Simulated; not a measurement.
# V_S (site 1) in SrAl2S4 (Cccm), charge +1, part 2 of 2

Wanted: the geometry of V_S (site 1) at charge +1 in SrAl2S4 (Cccm), and the states that it brings. We take a cell of 56 host atoms with 1 S taken out.

Plane-wave PAW DFT, PBEsol; relaxation and single points of a defect supercell at fixed charge in a uniform background.

So far: Starting point; Relaxation, PBEsol.

### Step 2. Relaxation, PBEsol (continued)

Level of this step: plane-wave PAW DFT, PBEsol; relaxation of all atoms of a defect supercell at fixed charge in a uniform background.

Step by step:

```tsv
step	energy less that of the first step (eV)	largest force component (eV/Å)
1	0.0000	0.9447
2	-0.7804	0.3783
3	-0.8121	0.2108
4	-0.9363	0.0780
5	-0.9423	0.0348
6	-0.9432	0.0619
7	-0.9445	0.0182
8	-0.9445	0.0182
9	-0.9454	0.0330
10	-0.9594	0.2602
11	-1.0153	0.4028
12	-1.0989	0.3375
13	-1.1353	0.3884
14	-1.1471	0.1308
15	-1.1514	0.0309
16	-1.1519	0.0074
```

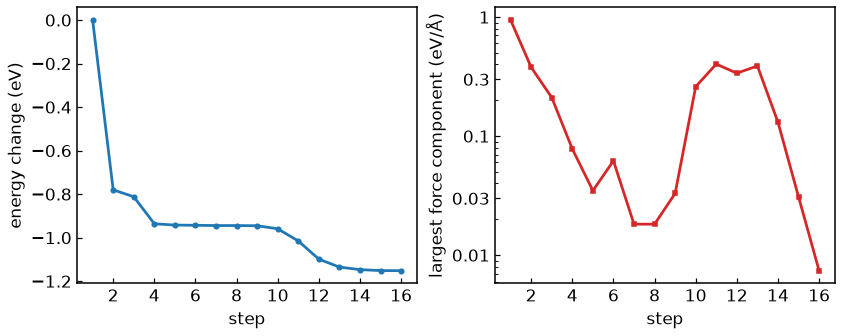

Energy and largest force along the relaxation.

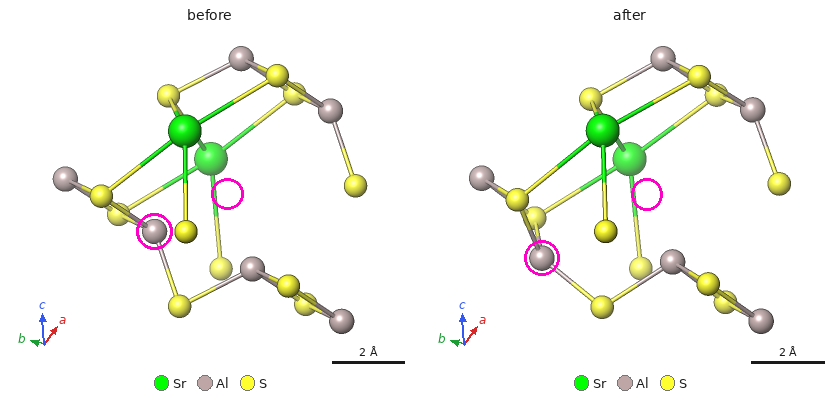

Before and after: the atoms that start within 5 Å of the centre. Al10, which moves most, is ringed if it is among them. A ring with no atom in it marks the empty centre.

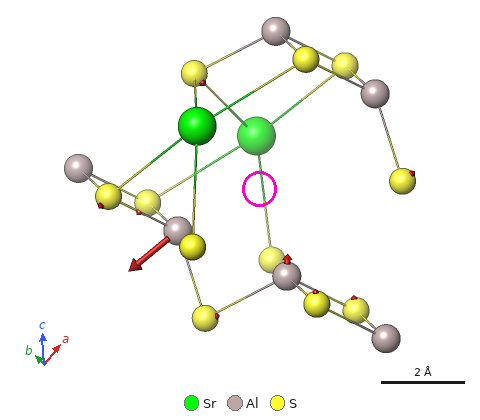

Displacements in the relaxation from the typed sites near the centre, exaggerated, the mean shift taken out; the longest in the cell stands for 1.13 Å. A ring marks the centre wherever it is empty.

The atoms that moved most (Å, from the sites as typed, ahead of the random displacement, the mean shift of all atoms taken out):

```tsv
atom	dx	dy	dz	length
Al10	0.480	-1.028	-0.001	1.135
Al13	0.096	0.210	0.000	0.231
S27	-0.153	0.089	0.000	0.177
Al15	-0.135	0.005	0.000	0.135
S29	-0.123	-0.047	0.000	0.132
Sr4	0.101	0.026	0.074	0.128
Sr8	0.101	0.026	-0.074	0.127
S45	0.029	-0.108	-0.017	0.113
```

The largest force component ends at 0.0074 eV/Å, within the tolerance of 0.02 eV/Å. The energy fell by 1.15 eV, counted from the randomly displaced start.

Neighbours of the ideal centre at the end:

```tsv
atom	distance (Å)
Al13	2.030
Sr6	3.133
Sr2	3.133
S29	3.145
S28	3.371
Al10	3.410
S30	3.711
Al12	3.761
S45	3.811
S55	3.811
S46	3.820
S52	3.820
```

### Step 3. Single point

Defect states can disperse in a cell of this size, so the energy is taken again at a 2×2×2 shifted mesh, on the relaxed structure. This run also reports how far each state near the gap is spread, and the spin density at the nuclei.

The sampling is now a 2×2×2 shifted mesh.

File qp1_M1.point/input.yaml:

```yaml
crystal:
  checkpoint: "../qp1_M1.relax.run"
  host: checkpoint
total_charge: 1
basis:
  ecutwfc: 420
  xc_grid: 2
hamiltonian:
  xc: pbesol
kpoints:
  mp_grid: { grid: [2, 2, 2], shift: [0.5, 0.5, 0.5] }
magnetization:
  spin_polarized: true
  initial_magnetization: 1
  spin_locking: { lock_magnetization: hard }
scf:
  occupations: { method: fermi_dirac, width: 0.01 }
  max_iter: 100
output:
  forces: true
  eigenvalues: true
  charged_corrections:
    epsilon: [5.15, 4.65, 4.64]
    static_epsilon: [9.32, 8.46, 7.92]
    defect_position: [0.322457, 0.677543, 0.588355]
  eigenstates: { localisation: true }
  populations: true
  efg: {}
checkpoint:
  read: "../qp1_M1.relax.run"
  write: "../qp1_M1.point.run"
  compress: false
  write_wavefunctions: false
  write_every: 100000
```

The run is started by

```console
dft run input.yaml --threads 4 --pin off --max-ram 6594MiB --backend cpu --events-out ev --progress --plain --runs-dir out
```

Numbers of over 12 decimals in the logs are rounded to 6 here.

Output:

```text
[...]
crystal.checkpoint: the structure is that of <dir>, a `relax` run, at its step 16: its result, under pbesol at a charge of 1 e; 55 atoms read, 0 with a starting moment; crystal.structure_sha256 for this input is
Sr: output.efg is read without spin–orbit coupling, which moves field gradients at and beside such atoms by some per cent and up to a factor of two; PAW files take it under magnetization.noncollinear and magnetization.spin_orbit
[...]
Crystal: 55 atoms, lattice volume = 1277.713 Å³
Basis set: ecut = 420 eV, 24919 PW (Γ), exchange–correlation on 200×162×160 points (8 copies of the dense FFT grid, shifted against one another)
Bands: 212, of which v1, the nominal top of the filled ones, is band 157 counted from 1 (156 counted from 0)
Symmetry: 1 space group operations
[...]
k-points: 4 of 8 (time reversal used)
[...]
Starting moments: Σ|m| = 1 μB on 55 of 55 sites; this step starts from the density that it was given
[...]
iter 1 solved again at ethr=1.04e-6 eV; its pass at ethr=3.10e-3 eV (dr2=3.27e-3 eV) is discarded
[...]
SCF iter   7: F=-63847.138321 eV  HF=-63847.138321 eV  |F-HF|=8.45e-9  |Δ(HF+E_count)|=   1.68e-7  Δρ=3.22e-7 (↑3.22e-7 ↓3.22e-7)  dr2=1.06e-8  dr2_m=8.36e-11  M=1.000 μB ∫|m|=1.031 μB  ethr=2.42e-11  ⟨swp⟩=4.4  Hψ=4974  notcnv=0
SCF 1 converged in 7 iterations: F = -63847.138321 eV  dr2 = 1.06e-8
[...]
SCF converged after 7 iterations
Stability checked in part: among states of this total moment the steps that led to this state did not find it unstable. No probe was made; neither looks for a lower state of another moment (fixed_total_moment; see scf.lower_state_search)
Magnetization: 1.0000 μB (157.0000 up, 156.0000 down)
Absolute magnetization: 1.0337 μB (∫|ρ↑−ρ↓|, with the PAW one-centre terms)
[...]
Per-site moments (μB) at R_I (Å): [(0.000521357, 1.256549), (0.00458399, 1.235898), (0.0002682, 1.261717), [... 52 left out ...]
Free energy (F): -63847.138321 eV
[...]
Internal energy: -63847.138321 eV  (E = F + TS)
E sigma→0 (E₀):  -63847.138321 eV
Fermi energy:    6.279186 (↑ 6.799989, ↓ 5.551820) eV
[...]
--- Forces (eV/Å), atoms counted from 1 ---
  atom   1  Sr     0.00469397     0.00362574     0.00203104
  atom   2  Sr    -0.00674064    -0.00701353     0.00868668
  [... 3 atoms left out ...]
  atom   6  Sr    -0.00633754    -0.00663310    -0.00896087
  [... 3 atoms left out ...]
  atom  10  Al    -0.02916193     0.00426222     0.00163370
  [... 1 atom left out ...]
  atom  12  Al    -0.00502685    -0.01455674    -0.00094241
  atom  13  Al     0.01550763     0.04251134     0.00020687
  [... 14 atoms left out ...]
  atom  28  S     -0.00905791    -0.00971485    -0.00166301
  atom  29  S     -0.01786531     0.01444060    -0.00026394
  atom  30  S      0.00714667    -0.00993371    -0.00000147
  [... 14 atoms left out ...]
  atom  45  S      0.01174633     0.00108156     0.02016981
  [... 9 atoms left out ...]
  atom  55  S      0.00844605    -0.00018975    -0.02042199
  max |Σ_I F_I| component: 2.52e-5 eV/Å
--- PAW observables at the nuclei: V_zz in 10²¹ V/m², potentials from the cell's mean, atoms counted from 1 ---
  [... 2 lines on atoms farther from the defect left out ...]
  atom   2  Sr V_zz =    +4.339480   η = 0.8332   by run symmetry: allowed
            electrostatic potential = -5505.810238 V   contact ρ = 400380.478919 e/Å³   contact ρ_s (e/Å³): all electrons +0.069269, valence +0.068957
  [... 6 lines on atoms farther from the defect left out ...]
  atom   6  Sr V_zz =    +4.336323   η = 0.8343   by run symmetry: allowed
[...]
atom  10  Al V_zz =    +3.900474   η = 0.5691   by run symmetry: allowed
[...]
atom  12  Al V_zz =    +3.191135   η = 0.5036   by run symmetry: allowed
[...]
atom  13  Al V_zz =    +0.955359   η = 0.5823   by run symmetry: allowed
[...]
atom  28  S  V_zz =    -6.649143   η = 0.7148   by run symmetry: allowed
[...]
atom  29  S  V_zz =    -5.360671   η = 0.5312   by run symmetry: allowed
[...]
atom  30  S  V_zz =    -6.102027   η = 0.3236   by run symmetry: allowed
[...]
atom  45  S  V_zz =    -5.626212   η = 0.3196   by run symmetry: allowed
[...]
atom  55  S  V_zz =    -5.629250   η = 0.3212   by run symmetry: allowed
[...]
F Makov-Payne    = n/a  (the rows are of the electrons' constant alone; dft place-levels tells what screens the charge)
[...]
--- Band table (eV; the first three rows and the last of 8) ---
[...]
[... further k-points left out ...]
--- Löwdin populations: 55 sites ---
  site symbol       q [e]    m [muB]
     0     Sr      8.3231     0.0034
     1     Sr      8.3214     0.0107
  [... 3 atoms left out ...]
     5     Sr      8.3214     0.0107
  [... 3 atoms left out ...]
     9     Al      2.4249     0.0041
  [... 1 atom left out ...]
    11     Al      2.4316     0.0063
    12     Al      2.7165     0.7073
  [... 14 atoms left out ...]
    27      S      6.5326     0.0663
    28      S      6.5992     0.0015
    29      S      6.5335     0.0025
  [... 14 atoms left out ...]
    44      S      6.5457     0.0013
  [... 9 atoms left out ...]
    54      S      6.5456     0.0013
  spilling = 0.012260 (of n_electrons = 313.000000)
```

Run time: 49 s. Hardware: 4 threads of AMD EPYC 9R45, shared host; peak memory 5.3 GiB.

Reading the cycles: dr2 is the Hartree energy of the density residual (eV), the measure of convergence; HF is the Harris–Foulkes estimate of the energy, which meets the free energy F at convergence.

Under PBEsol at a 2×2×2 shifted mesh the largest force component on this structure is 0.04 eV/Å.

From eigenstates.tsv, first k-point; energies on the run's zero. The participation number counts the atoms that a state is spread over, of 55; bands count from 0.

```tsv
spin	band	energy (eV)	occupation	participation	largest share on	share
down	150	3.917	1.00	24.7	S40	0.07
down	151	4.004	1.00	18.5	S26	0.10
down	152	4.047	1.00	35.3	S54	0.04
down	153	4.141	1.00	25.2	S42	0.07
down	154	4.164	1.00	23.9	S52	0.07
down	155	4.231	1.00	20.0	S39	0.07
down	156	6.849	0.00	4.2	Al13	0.47
down	157	7.905	0.00	11.6	Al12	0.18
down	158	8.252	0.00	41.3	Sr6	0.06
down	159	8.286	0.00	37.3	Al15	0.06
down	160	8.379	0.00	46.4	Al10	0.04
up	151	3.992	1.00	19.3	S26	0.10
up	152	4.042	1.00	35.4	S54	0.04
up	153	4.139	1.00	25.9	S42	0.07
up	154	4.156	1.00	25.6	S52	0.07
up	155	4.230	1.00	19.9	S39	0.07
up	156	5.693	1.00	3.5	Al13	0.52
up	157	7.878	0.00	12.0	Al12	0.17
up	158	8.225	0.00	38.0	Al10	0.06
up	159	8.249	0.00	40.4	Sr2	0.06
up	160	8.350	0.00	46.4	Al10	0.04
up	161	8.404	0.00	46.9	Al18	0.04
```

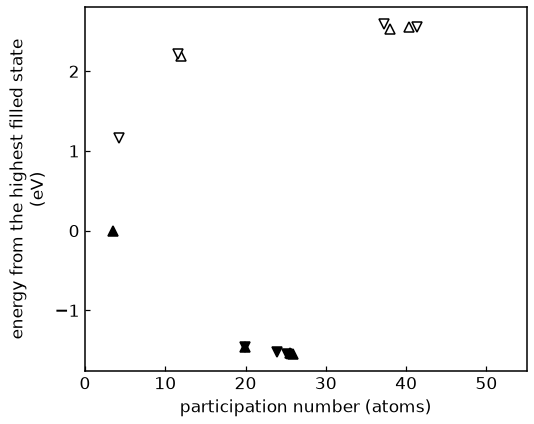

States next to the filling edge at the first k-point: energy against spread. Filled marks are occupied, open marks empty; triangles up and down are the spins.

Under PBEsol at the first k-point of a 2×2×2 shifted mesh, the highest filled state is spin up, spread over 3 of 55 atoms, and the lowest empty one, 1.16 eV above it, is spin down, spread over 4 of 55 atoms.

Valence electrons by atom (Löwdin), nearest atoms first, with the excess over far atoms of the same element, which can also hold differences between inequivalent host sites (the log counts sites from 0):

```tsv
atom	distance from the centre (Å)	electrons	excess
Al13	2.03	2.716	0.271
Sr6	3.13	8.321	0.006
Sr2	3.13	8.321	0.005
S29	3.15	6.599	0.041
S28	3.37	6.533	-0.025
Al10	3.41	2.425	-0.021
S30	3.71	6.533	-0.024
Al12	3.76	2.432	-0.014
```

The largest moments in the atoms' spheres: Al13 0.14, S28 0.04, S52 0.03, S46 0.03, Sr6 0.00, Sr2 0.00 μB.

Contact couplings A = (2/3) μ0 ge μB gN μN ρs / (2S h), for each element's most abundant magnetic isotope:

```tsv
atom	isotope	distance from the centre (Å)	contact spin density (e/Å³)	A (MHz)
Al13	27Al	2.03	4.94	852.4
Al15	27Al	5.91	0.0661	11.4
S28	33S	3.37	0.221	11.2
S52	33S	3.82	0.205	10.4
S46	33S	3.82	0.204	10.4
Al10	27Al	3.41	0.0443	7.6
S30	33S	3.71	0.116	5.9
Al11	27Al	4.83	0.0337	5.8
Al9	27Al	5.39	0.0333	5.8
Al12	27Al	3.76	0.0331	5.7
```

From the caveats of place-levels on the PBEsol run of this state at a 2×2×2 shifted mesh, each cut to its opening words:

- charge +1 (1 μB): how wide its charge is, is not read beside other atoms or cores, and a band state would take no correction
- charge +1 (1 μB): its alignment with the host at atomic sites is doubtful: the mean over the far sites moves by -0.1028 eV from their farther parts to their nearer, more than [...]
- charge +1 (1 μB): the far atoms show a dipole or second moment of the defect's charge, for which the correction takes or leaves out 0.486 eV: further moments aren't read, and [...]
- charge +1 (1 μB): its displacements don't fall off away from the defect: farther atoms stand 0.062 Å off the host's places

### Step 4. Outcome

```yaml
charge: +1
total_moment: 1.00 μB, locked in the input
energy_gained_in_the_first_finished_relaxation_of_this_state_as_set_up: 1.15 eV, from the randomly displaced start
largest_displacement_from_the_ideal_sites: 1.13 Å
atoms_nearest_to_the_centre: Al 2.03, Sr 3.13, Sr 3.13, S 3.15, S 3.37, Al 3.41 Å
correction_by_place_levels_image_charge_and_alignment_pbesol: 0.01 eV
highest_filled_state_at_the_first_k_point: spin up, spread over 3 of 55 atoms
lowest_empty_state_at_the_first_k_point: 1.16 eV above it, spin down, spread over 4 of 55 atoms
largest_contact_hyperfine_coupling: 852 MHz (27Al, Al13)
```

At charge +1 the cell relaxes by 1.15 eV from its start (a figure that depends in part on that start) in its first finished relaxation; after the last one (PBEsol) atoms stand up to 1.13 Å from the ideal sites; at the first k-point the highest filled state is spread over 3 of 55 atoms and the lowest empty one lies 1.16 eV above it. place-levels (PBEsol) holds charge +1 at 1 μB, and puts (+2/+1) at 1.22 eV and (+1/0) at 1.35 eV above the valence top, with a gap of 3.80 eV. The energy fell by 1.152 eV from the randomly displaced start; against the sites as typed, Al10 ends farthest off, by 1.13 Å, once the mean shift is taken out. Keep in mind: PBEsol makes the gap too small and tends to spread out bound carriers.

[Logs are printed without paths, hosts, clocks, repeated set-up lines and the standing remarks that a program may print on its own settings, such as how far it seeks lower states.]

[Hosts, paths, dates, database ids (printed as entryN), source tags and the programs' standing remarks are cut or masked in the printed files.]

[A defect's name tells the site on which it was built; relaxed atoms can leave that site.]

[For some hosts the program warned that the k-mesh of the response run may be too coarse for force constants and the static dielectric constant; such warnings are not shown here.]
